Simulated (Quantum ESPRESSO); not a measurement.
# Bands by layer and vacuum level of monolayer P, strain -2 %, part 5 of 5

Aim: the bands that angle-resolved photoemission would see on monolayer P, strain -2 %, and the vacuum level.

Quantum ESPRESSO 7.5; DFT, PBEsol, plane waves, ultrasoft GBRV pseudopotentials, scalar-relativistic.

So far, gap on the k-mesh (eV): step 2 (the crystal that the slab is cut from) 0.0576; step 3 (relaxation) 0.476; step 4 (self-consistent run) 0.476.

**6. Projected DOS and spectra (continued)**

The intensity has structure finer than the step of the table below, so its rows give means over 2 eV, whole bins alone (the curve runs from -15.9 to 1.42 eV). Peaks (eV: height): P K-beta -3.4: 99.8, -1.8: 99.0; P K-beta, E along x -3.4: 106; P K-beta, E along y -5.3: 90.8, -3.4: 94.4; P K-beta, E along z -1.5: 143; P L2,3 -12.6: 97.4, -9.5: 99.8, -4.5: 44.8, -1.7: 43.2.

Shapes are the site's partial DOS without matrix elements, which overweights lines from ligand s bands. Intensity against emission energy less the core level's binding energy, zero at the valence-band maximum; means over each step; values in % of the unpolarised maximum:

```csv
emission energy less the core level's binding energy (eV),P K-beta,"P K-beta, E along x","P K-beta, E along y","P K-beta, E along z","P L2,3"
-14,11.5,13.0,12.5,9.01,68.3
-12,13.5,12.3,18.2,10.1,72.4
-10,19.9,19.3,24.2,16.0,67.6
-8,22.4,25.1,20.8,21.2,45.6
-6,59.7,60.9,67.9,50.2,24.1
-4,87.0,90.8,83.7,86.5,34.9
-2,89.6,90.3,61.5,117,31.8
0,29.1,30.1,9.85,47.4,8.78
```

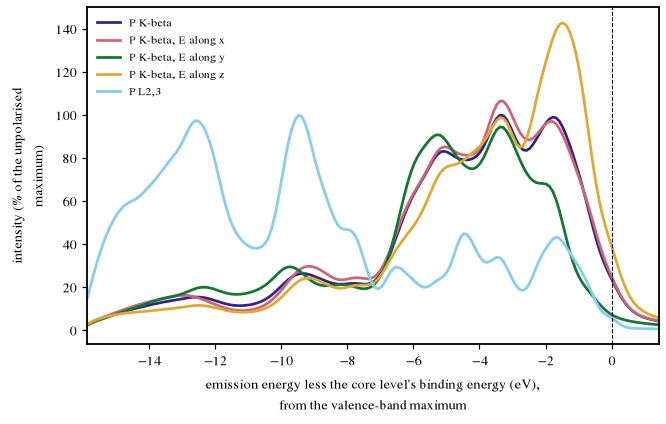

Intensity against emission energy less the core level's binding energy.

Sums over each group's atoms; left-over states aren't shared out by site. Site centres, by row:

```csv
group,element,shell,occupied states,centre of occupied part (eV),centre up to the window's top (eV)
layer 1,P,3s,3.243,-9.63,-7.984
layer 1,P,3p,6.579,-4.804,-2.064
layer 2,P,3s,3.243,-9.63,-7.984
layer 2,P,3p,6.579,-4.804,-2.064
```

Shapes are the site's partial DOS without matrix elements, which overweights lines from ligand s bands. Emission peaks, by row:

```csv
line,energy (eV),height (%)
P K-beta,-12.55,15.43
P K-beta,-9.354,26.39
P K-beta,-5.104,83.14
P K-beta,-3.354,100
P K-beta,-1.754,99.04
"P K-beta, E along x",-12.95,16.2
"P K-beta, E along x",-9.154,29.73
"P K-beta, E along x",-7.704,24.41
"P K-beta, E along x",-5.054,85.22
"P K-beta, E along x",-3.354,106.6
"P K-beta, E along x",-1.854,97.09
"P K-beta, E along y",-12.35,20.01
"P K-beta, E along y",-9.754,29.48
"P K-beta, E along y",-8.154,21.25
"P K-beta, E along y",-5.254,90.86
"P K-beta, E along y",-3.354,94.53
"P K-beta, E along z",-12.5,11.53
"P K-beta, E along z",-9.204,24.24
"P K-beta, E along z",-3.354,98.83
"P K-beta, E along z",-1.504,142.8
"P L2,3",-12.55,97.47
"P L2,3",-9.454,100
"P L2,3",-6.504,29.43
"P L2,3",-4.454,45.02
"P L2,3",-3.454,33.97
"P L2,3",-1.654,43.29
```

Broadened DOS, unweighted empty DOS against E, zero at the valence-band maximum; read off at these points:

```csv
E (eV),"broadened DOS, unweighted empty DOS (states/eV/cell)"
-0.93,0
-0.63,1.6e-5
-0.33,9.1e-4
-0.03,0.0169
0.07,0.0356
0.37,0.177
0.67,0.436
0.97,0.949
1.27,1.67
1.57,2.04
1.97,2.33
2.27,2.81
2.57,3.22
2.87,3.32
2.97,3.32
3.17,3.16
3.47,2.66
3.87,2.40
4.17,2.89
4.47,3.39
```

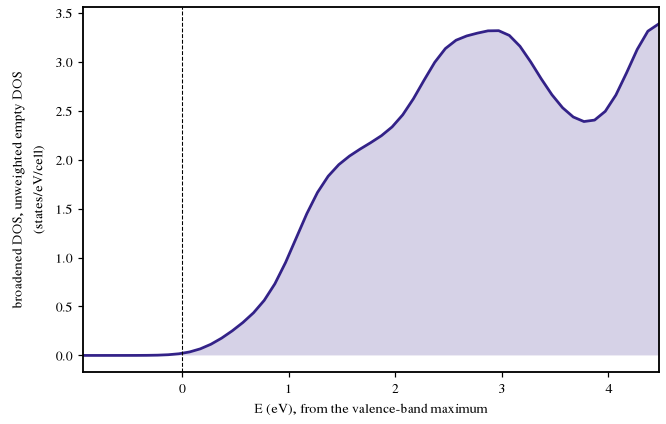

Broadened DOS, unweighted empty DOS, plotted against E.

The spectra weight each projected shell by its atomic cross section (Dirac–Hartree–Slater) and angular factor, for unpolarised light with the analyser at 90° from the beam. Broadening, on top of any smearing of the DOS itself: a Gaussian of 0.6 eV and a Lorentzian of 0.05 eV plus 0.05 times the binding energy (full widths). Each atom is damped by exp[−depth/(λ cos θ)], θ = 60° from the normal, λ from the universal curve. Curves are cut 10 eV under the photon energy, above any shell that the free atom's threshold puts out of reach, or at the lower edge of the window: 11.2 eV at 21.2 eV, 15.9 eV at 40.8 eV, 15.9 eV at 60 eV, 15.9 eV at 1486.7 eV and 15.9 eV at 9251.7 eV. Dipole terms alone, which is rough above 3 keV; no background, satellites or final-state effects.

Share of each shell in the spectrum's area (%), by photon energy:

```csv
shell,21.2 eV,40.8 eV,60 eV,1486.7 eV,9251.7 eV
P 3s,5.6,48.1,36.8,72.7,94.4
P 3p,94.4,51.9,63.2,27.3,5.6
```

Cross sections used, in Mb an electron:

```csv
shell,21.2 eV,40.8 eV,60 eV,1486.7 eV,9251.7 eV
P 3s,0.075,0.21,0.18,7.5e-4,7.2e-6
P 3p,0.40,0.15,0.17,1.6e-4,2.9e-7
```

**7. Bands by layer**

The bands are solved at chosen points on the fixed potential, and their plane-wave coefficients give each state's share by layer.

bands.in

```
&control
  calculation = 'bands'
  prefix = 'pes'
  outdir = './tmp'
  pseudo_dir = './pp'
  verbosity = 'high'
/
&system
  ibrav = 0
  nat = 4
  ntyp = 1
  ecutwfc = 40.0
  ecutrho = 200.0
  occupations = 'smearing'
  nbnd = 18
  smearing = 'fd'
  degauss = 0.00147
/
&electrons
  conv_thr = 2.4e-08
  mixing_beta = 0.3
  electron_maxstep = 120
  mixing_mode = 'local-TF'
  diago_full_acc = .true.
/
ATOMIC_SPECIES
P 30.9738 p_pbesol_v1.5.uspp.F.UPF
CELL_PARAMETERS angstrom
 4.291713940 0.000000000 0.000000000
 0.000000000 3.250072050 0.000000000
 0.000000000 0.000000000 17.130766760
ATOMIC_POSITIONS crystal
P 0.423116860 0.000000000 0.562099340
P 0.076883140 0.500000000 0.562099340
P 0.923116860 0.500000000 0.437900660
P 0.576883140 0.000000000 0.437900660
K_POINTS crystal
48
 0.50000000 0.00000000 0.00000000 1
 0.45000000 0.00000000 0.00000000 1
 0.40000000 0.00000000 0.00000000 1
 0.35000000 0.00000000 0.00000000 1
 0.30000000 0.00000000 0.00000000 1
 0.25000000 0.00000000 0.00000000 1
 ! [... 40 more points ...]
 0.50000000 0.07142857 0.00000000 1
 0.50000000 0.03571429 0.00000000 1
```

On the command line:

```console
> OMP_NUM_THREADS=1 mpirun -n 4 pw.x -nk 4 -in bands.in > bands.out
```

The log of the run:

```text
[banner, memory and clock lines left out]
Program PWSCF v.7.5 starts

          URL

     Atomic positions and unit cell read from directory:
     ./tmp/pes.save/

     Message from routine setup:
     using ibrav=0 with symmetry is DISCOURAGED, use correct ibrav instead

     G-vector sticks info

     bravais-lattice index     =            0
     lattice parameter (alat)  =       8.1102  a.u.
     unit-cell volume          =    1612.4905 (a.u.)^3
     number of atoms/cell      =            4
     number of atomic types    =            1
     number of electrons       =        20.00
     number of Kohn-Sham states=           18
     kinetic-energy cutoff     =      40.0000  Ry
     charge density cutoff     =     200.0000  Ry
     Exchange-correlation= SLA  PW   PSX  PSC
                           (   1   4  10   8   0   0   0)

     celldm(1)=   8.110164  celldm(2)=   0.000000  celldm(3)=   0.000000
     celldm(4)=   0.000000  celldm(5)=   0.000000  celldm(6)=   0.000000

     crystal axes: (cart. coord. in units of alat)
               a(1) = (   1.000000   0.000000   0.000000 )
               a(2) = (   0.000000   0.757290   0.000000 )
               a(3) = (   0.000000   0.000000   3.991591 )

     reciprocal axes: (cart. coord. in units 2 pi/alat)
               b(1) = (  1.000000  0.000000  0.000000 )
               b(2) = (  0.000000  1.320498  0.000000 )
               b(3) = (  0.000000  0.000000  0.250527 )

     PseudoPot. # 1 for P  read from file:
     ./pp/p_pbesol_v1.5.uspp.F.UPF
     Pseudo is Ultrasoft + core correction, Zval =  5.0
     Generated by new atomic code, or converted to UPF format
     Using radial grid of  903 points,  6 beta functions with:
                l(1) =   0
                l(2) =   0
                l(3) =   1
                l(4) =   1
                l(5) =   2
                l(6) =   2
     Q(r) pseudized with  8 coefficients,  rinner =    1.300   1.300   1.300
                                                       1.300   1.300

     atomic species   valence    mass     pseudopotential
     P                 5.00    30.97380     P ( 1.00)

      8 Sym. Ops., with inversion, found ( 4 have fractional translation)

                                    s                        frac. trans.

      isym =  1     identity

 cryst.   s( 1) = (     1          0          0      )
                  (     0          1          0      )
                  (     0          0          1      )

 cart.    s( 1) = (  1.0000000  0.0000000  0.0000000 )
                  (  0.0000000  1.0000000  0.0000000 )
                  (  0.0000000  0.0000000  1.0000000 )

      isym =  2     180 deg rotation - cart. axis [0,0,1]

 cryst.   s( 2) = (    -1          0          0      )    f =(  0.5000000 )
                  (     0         -1          0      )       (  0.5000000 )
                  (     0          0          1      )       (  0.0000000 )

 cart.    s( 2) = ( -1.0000000  0.0000000  0.0000000 )    f =(  0.5000000 )
                  (  0.0000000 -1.0000000  0.0000000 )       (  0.3786450 )
                  (  0.0000000  0.0000000  1.0000000 )       (  0.0000000 )

      isym =  3     180 deg rotation - cart. axis [0,1,0]

 cryst.   s( 3) = (    -1          0          0      )
                  (     0          1          0      )
                  (     0          0         -1      )

 cart.    s( 3) = ( -1.0000000  0.0000000  0.0000000 )
                  (  0.0000000  1.0000000  0.0000000 )
                  (  0.0000000  0.0000000 -1.0000000 )

      isym =  4     180 deg rotation - cart. axis [1,0,0]

 cryst.   s( 4) = (     1          0          0      )    f =( -0.5000000 )
                  (     0         -1          0      )       (  0.5000000 )
                  (     0          0         -1      )       (  0.0000000 )

 cart.    s( 4) = (  1.0000000  0.0000000  0.0000000 )    f =( -0.5000000 )
                  (  0.0000000 -1.0000000  0.0000000 )       (  0.3786450 )
                  (  0.0000000  0.0000000 -1.0000000 )       (  0.0000000 )

      isym =  5     inversion

 cryst.   s( 5) = (    -1          0          0      )
                  (     0         -1          0      )
                  (     0          0         -1      )

 cart.    s( 5) = ( -1.0000000  0.0000000  0.0000000 )
                  (  0.0000000 -1.0000000  0.0000000 )
                  (  0.0000000  0.0000000 -1.0000000 )

      isym =  6     inv. 180 deg rotation - cart. axis [0,0,1]

 cryst.   s( 6) = (     1          0          0      )    f =( -0.5000000 )
                  (     0          1          0      )       ( -0.5000000 )
                  (     0          0         -1      )       (  0.0000000 )

 cart.    s( 6) = (  1.0000000  0.0000000  0.0000000 )    f =( -0.5000000 )
                  (  0.0000000  1.0000000  0.0000000 )       ( -0.3786450 )
                  (  0.0000000  0.0000000 -1.0000000 )       (  0.0000000 )

      isym =  7     inv. 180 deg rotation - cart. axis [0,1,0]

 cryst.   s( 7) = (     1          0          0      )
                  (     0         -1          0      )
                  (     0          0          1      )

 cart.    s( 7) = (  1.0000000  0.0000000  0.0000000 )
                  (  0.0000000 -1.0000000  0.0000000 )
                  (  0.0000000  0.0000000  1.0000000 )

[...]
Crystallographic axes

     site n.     atom                  positions (cryst. coord.)
         1        P      tau(   1) = (  0.4231169  0.0000000  0.5620993  )
         2        P      tau(   2) = (  0.0768831  0.5000000  0.5620993  )
         3        P      tau(   3) = (  0.9231169  0.5000000  0.4379007  )
         4        P      tau(   4) = (  0.5768831  0.0000000  0.4379007  )

     number of k points=    48  Fermi-Dirac smearing, width (Ry)=  0.0015
                       cart. coord. in units 2pi/alat
        k(    1) = (   0.5000000   0.0000000   0.0000000), wk =   0.0416667
        k(    2) = (   0.4500000   0.0000000   0.0000000), wk =   0.0416667
        k(    3) = (   0.4000000   0.0000000   0.0000000), wk =   0.0416667
        k(    4) = (   0.3500000   0.0000000   0.0000000), wk =   0.0416667
        k(    5) = (   0.3000000   0.0000000   0.0000000), wk =   0.0416667
        k(    6) = (   0.2500000   0.0000000   0.0000000), wk =   0.0416667
        k(    7) = (   0.2000000   0.0000000   0.0000000), wk =   0.0416667
        k(    8) = (   0.1500000   0.0000000   0.0000000), wk =   0.0416667
        k(    9) = (   0.1000000   0.0000000   0.0000000), wk =   0.0416667
        k(   10) = (   0.0500000   0.0000000   0.0000000), wk =   0.0416667
[...]
cryst. coord.
[...]
k(   44) = (   0.5000000   0.1785714   0.0000000), wk =   0.0416667
        k(   45) = (   0.5000000   0.1428571   0.0000000), wk =   0.0416667
        k(   46) = (   0.5000000   0.1071429   0.0000000), wk =   0.0416667
        k(   47) = (   0.5000000   0.0714286   0.0000000), wk =   0.0416667
        k(   48) = (   0.5000000   0.0357143   0.0000000), wk =   0.0416667

     Dense  grid:    76995 G-vectors     FFT dimensions: (  40,  30, 150)

     Smooth grid:    55219 G-vectors     FFT dimensions: (  36,  30, 135)

     Dynamical RAM for                 wfc:       1.89 MB

     Dynamical RAM for     wfc (w. buffer):       1.89 MB

     Dynamical RAM for           str. fact:       1.17 MB

     Dynamical RAM for           local pot:       0.00 MB

     Dynamical RAM for          nlocal pot:       7.57 MB

     Dynamical RAM for                qrad:       1.14 MB

     Dynamical RAM for          rho,v,vnew:       7.64 MB

     Dynamical RAM for           G-vectors:       4.83 MB

     Dynamical RAM for          h,s,v(r/c):       0.06 MB

     Dynamical RAM for          <psi|beta>:       0.02 MB

     Dynamical RAM for                 psi:       3.78 MB

     Dynamical RAM for                hpsi:       3.78 MB

     Dynamical RAM for                spsi:       3.78 MB

     Dynamical RAM for      wfcinit/wfcrot:       3.79 MB

     Dynamical RAM for           addusdens:      56.68 MB

     The potential is recalculated from file :
     ./tmp/pes.save/charge-density

     negative rho (up, down):  2.704E-04 0.000E+00
     Starting wfcs are   16 randomized atomic wfcs +    2 random wfcs

     Band Structure Calculation
     Davidson diagonalization with overlap

     Computing kpt #:     1  of    12 on this pool

     Computing kpt #:     2  of    12 on this pool
     c_bands:  1 eigenvalues not converged

     Computing kpt #:     3  of    12 on this pool

     Computing kpt #:     4  of    12 on this pool

     Computing kpt #:     5  of    12 on this pool

     Computing kpt #:     6  of    12 on this pool

     Computing kpt #:     7  of    12 on this pool

     Computing kpt #:     8  of    12 on this pool

     Computing kpt #:     9  of    12 on this pool

     Computing kpt #:    10  of    12 on this pool

     Computing kpt #:    11  of    12 on this pool

     Computing kpt #:    12  of    12 on this pool

     ethr =  1.20E-10,  avg # of iterations = 84.0

     End of band structure calculation

          k = 0.5000 0.0000 0.0000 (  6920 PWs)   bands (ev):

   -15.1904 -15.1904  -9.9062  -9.9062  -4.3897  -4.3897  -3.5533  -3.5533
    -1.8747  -1.8747   1.1318   1.1318   2.3515   2.3515   2.5359   2.5359
     5.1499   5.1499

          k = 0.4500 0.0000 0.0000 (  6916 PWs)   bands (ev):

   -15.4241 -14.9506 -10.1357  -9.6308  -4.6641  -4.0942  -3.7116  -3.3983
    -2.3289  -1.4763   1.0935   1.0988   2.1974   2.2638   2.5593   2.7839
     4.8034   5.4988

          k = 0.4000 0.0000 0.0000 (  6906 PWs)   bands (ev):

   -15.6453 -14.7133 -10.3120  -9.3171  -4.9110  -3.8675  -3.7958  -3.2527
    -2.7991  -1.1830   1.0000   1.0215   1.9531   2.1012   2.8159   3.0340
     4.4827   5.1373

          k = 0.3500 0.0000 0.0000 (  6898 PWs)   bands (ev):

   -15.8489 -14.4883 -10.4276  -8.9730  -5.1259  -4.0156  -3.6361  -3.1310
    -3.1219  -1.0698   0.8786   0.9832   1.6138   2.0648   3.1155   3.3013
     4.1946   4.7962

          k = 0.3000 0.0000 0.0000 (  6880 PWs)   bands (ev):

   -16.0310 -14.2863 -10.4765  -8.6077  -5.3043  -4.1516  -3.9845  -3.0104
    -2.9462  -1.1898   0.7484   1.0590   1.2692   2.0867   3.4516   3.5827
     3.9468   4.4803

          k = 0.2500 0.0000 0.0000 (  6864 PWs)   bands (ev):

[...]
3.9246   4.1874

          k = 0.2000 0.0000 0.0000 (  6876 PWs)   bands (ev):

[...]
4.2012   4.2127

          k = 0.1500 0.0000 0.0000 (  6857 PWs)   bands (ev):

[...]
4.3611   4.5901

          k = 0.1000 0.0000 0.0000 (  6871 PWs)   bands (ev):

[...]
4.3171   4.9578

          k = 0.0500 0.0000 0.0000 (  6879 PWs)   bands (ev):

[...]
k = 0.5000 0.2358 0.0000 (  6880 PWs)   bands (ev):

[...]
5.3726   5.3726

          k = 0.5000 0.1886 0.0000 (  6920 PWs)   bands (ev):

[...]
5.4185   5.4185

          k = 0.5000 0.1415 0.0000 (  6890 PWs)   bands (ev):

[...]
-1.7212  -1.7212   1.6461   1.6461   2.1448   2.1448   3.0768   3.0768
     5.3102   5.3102

          k = 0.5000 0.0943 0.0000 (  6900 PWs)   bands (ev):

   -15.1295 -15.1295  -9.8669  -9.8669  -4.3676  -4.3676  -4.1480  -4.1480
    -1.7175  -1.7175   1.4219   1.4219   2.1583   2.1583   2.8144   2.8144
     5.2226   5.2226

          k = 0.5000 0.0472 0.0000 (  6892 PWs)   bands (ev):

   -15.1751 -15.1751  -9.8961  -9.8961  -4.3811  -4.3811  -3.7320  -3.7320
    -1.8091  -1.8091   1.2112   1.2112   2.2669   2.2669   2.6334   2.6334
     5.1683   5.1683

     XML data file, pseudopotentials, collected wavefunctions

                                        0.00s GPU  (    1172 calls)
```

Elapsed: 28 s, on 4 MPI ranks of AMD EPYC 9R14 (Zen 4), shared host.

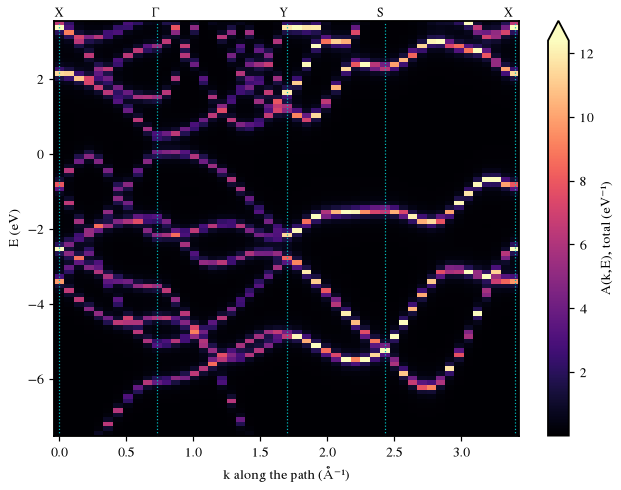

A(k,E), total over k along the path and E. Zero: valence-band maximum.

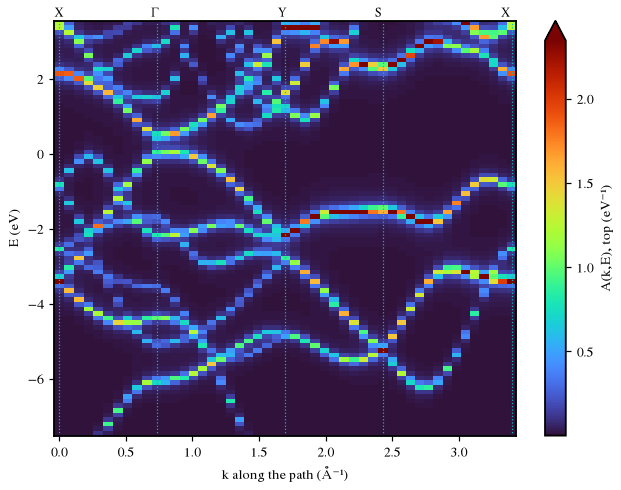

A(k,E), top over k along the path and E. Zero: valence-band maximum.

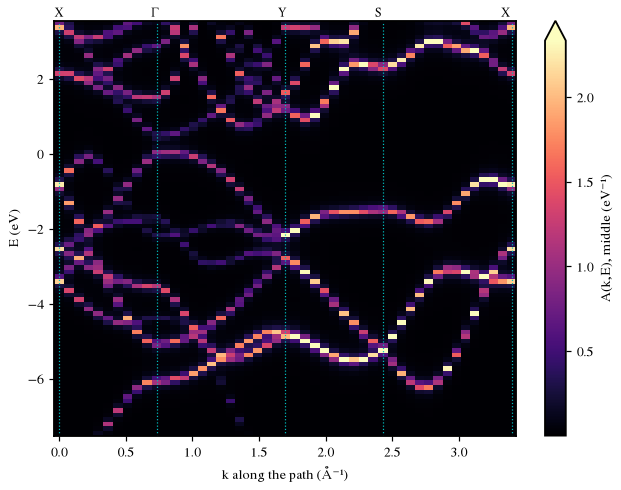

A(k,E), middle over k along the path and E. Zero: valence-band maximum.

Peaks of A(k,E) at the labelled points: for each region the eleven nearest the zero at most, each over 6 % of that point's highest, and the highest may be left out; weight and spread sum the levels within three half widths or 0.3 eV, so near peaks share levels. Peaks of the spectral function, the first 40 of 67 rows:

```csv
point,weight on,E (eV),A (1/eV),weight near the peak,rms spread of levels (eV)
X,total,-3.38,12.67,2,0
X,total,-2.54,12.79,2,0
X,total,-0.86,12.76,2,0
X,total,2.14,12.59,2,0
X,total,3.36,13.41,4,0.092
X,top,-3.38,3.043,0.482,0
X,top,-2.54,0.821,0.127,0
X,top,-0.86,1.223,0.192,0
X,top,2.14,2.093,0.333,0
X,top,3.36,1.263,0.638,0.081
X,middle,-3.38,2.735,0.432,0
X,middle,-2.54,2.198,0.343,0
X,middle,-0.86,3.593,0.564,0
X,middle,2.14,1.45,0.23,0
X,middle,3.36,1.99,0.516,0.091
Γ,total,-4.38,6.281,1,0
Γ,total,-3.54,6.268,1,0
Γ,total,-2.2,6.434,1,0
Γ,total,-1.74,6.335,1,0
Γ,total,0,6.455,1,0
Γ,total,0.48,6.39,1,0
Γ,total,1.5,6.245,1,0
Γ,total,2.84,6.41,1,0
Γ,top,-4.38,1.051,0.168,0
Γ,top,-3.54,0.343,0.054,0
Γ,top,-2.2,1.09,0.17,0
Γ,top,-1.74,0.569,0.089,0
Γ,top,0,1.445,0.224,0
Γ,top,0.48,1.682,0.264,0
Γ,top,1.5,0.727,0.116,0
Γ,top,2.84,0.729,0.114,0
Γ,middle,-5.08,1.653,0.266,0
Γ,middle,-4.38,0.303,0.046,0
Γ,middle,-3.54,1.362,0.218,0
Γ,middle,-2.2,0.396,0.061,0
Γ,middle,-1.74,0.496,0.078,0
Γ,middle,0,1.502,0.234,0
Γ,middle,0.48,0.669,0.103,0
Γ,middle,1.5,1.289,0.207,0
Γ,middle,2.84,0.83,0.129,0
```

States with weight above 0.08 nearest the zero at X of the zone, within the window kept, -7.7 to 3.5 eV (levels that the program groups as degenerate share a row):

```csv
E (eV),"weight, total","weight, top","weight, middle"
-3.37,2.00,0.48,0.43
-2.54,2.00,0.13,0.34
-0.86,2.00,0.19,0.56
2.15,2.00,0.33,0.23
3.37,2.00,0.17,0.30
```

States with weight above 0.08 nearest the zero at Γ of the zone, within the window kept, -7.7 to 3.5 eV (levels that the program groups as degenerate share a row):

```csv
E (eV),"weight, total","weight, top","weight, middle"
-6.06,1.00,0.20,0.29
-5.07,1.00,0.09,0.27
-4.37,1.00,0.17,0.05
-3.55,1.00,0.05,0.22
-2.20,1.00,0.17,0.06
-1.73,1.00,0.09,0.08
0.00,1.00,0.22,0.23
0.48,1.00,0.26,0.10
1.49,1.00,0.12,0.21
2.84,1.00,0.11,0.13
```

States with weight above 0.08 nearest the zero at Y of the zone, within the window kept, -7.7 to 3.5 eV (levels that the program groups as degenerate share a row):

```csv
E (eV),"weight, total","weight, top","weight, middle"
-4.83,2.00,0.16,0.63
-2.82,2.00,0.21,0.37
-2.15,2.00,0.44,0.43
1.21,2.00,0.24,0.31
1.62,2.00,0.23,0.26
3.37,2.00,0.51,0.21
```

States with weight above 0.08 nearest the zero at S of the zone, within the window kept, -7.7 to 3.5 eV (levels that the program groups as degenerate share a row):

```csv
E (eV),"weight, total","weight, top","weight, middle"
-5.24,2.00,0.22,0.38
-5.23,2.00,0.24,0.34
-1.51,2.00,0.50,0.31
2.30,2.00,0.47,0.44
```

**8. What came out**

```
ionisation potential          : 4.80 eV
electron affinity (Kohn–Sham) : 4.33 eV
```

**Reading.** The valence top of monolayer P, strain -2 % lies 4.80 eV below the vacuum and the lowest empty level 4.33 eV. The gap on the path is nearly direct (the least direct gap, at Γ, is within 0.03 eV). The scalar-relativistic gap is 0.42 eV wider than in the crystal as given, the usual direction, since the bands that disperse along the stacking narrow in few sheets; relaxation of the sheet may add to it. At 21.2 eV the valence spectrum has its highest listed peaks within 10.8 eV at 1.7 eV (P 3p), 3.4 eV (P 3p), 5.2 eV (P 3p) and 9.4 eV (P 3p). At 1486.7 eV the valence spectrum has its highest listed peaks within 15.5 eV at 1.7 eV (P 3p), 3.4 eV (P 3p), 4.5 eV (P 3s), 9.5 eV (P 3s) and 12.6 eV (P 3s). The shell named is the one with most of the intensity, cross sections included, not always the one with most states there. In the main run, from 1486.7 eV towards hard X-rays the P 3s share grows by 22 points, as its cross section falls more slowly with photon energy than those of the shells it gains on. The strain counts from the parent's lattice, not from this functional's own. The affinity uses the Kohn–Sham gap, which is too small, so the true affinity is lower and the true ionisation potential usually higher.

[Logs are printed without paths, hosts, clocks, repeated set-up lines and the standing remarks that a program may print on its own settings, such as how far it seeks lower states.]

[Hosts, paths, dates, database ids (printed as entryN), source tags and the programs' standing remarks are cut or masked in the printed files.]

[Maps of the electrostatic potential energy from the unnamed code leave out the sawtooth potential of an applied field or a dipole correction, so their vacuum need not be flat; work functions include it.]
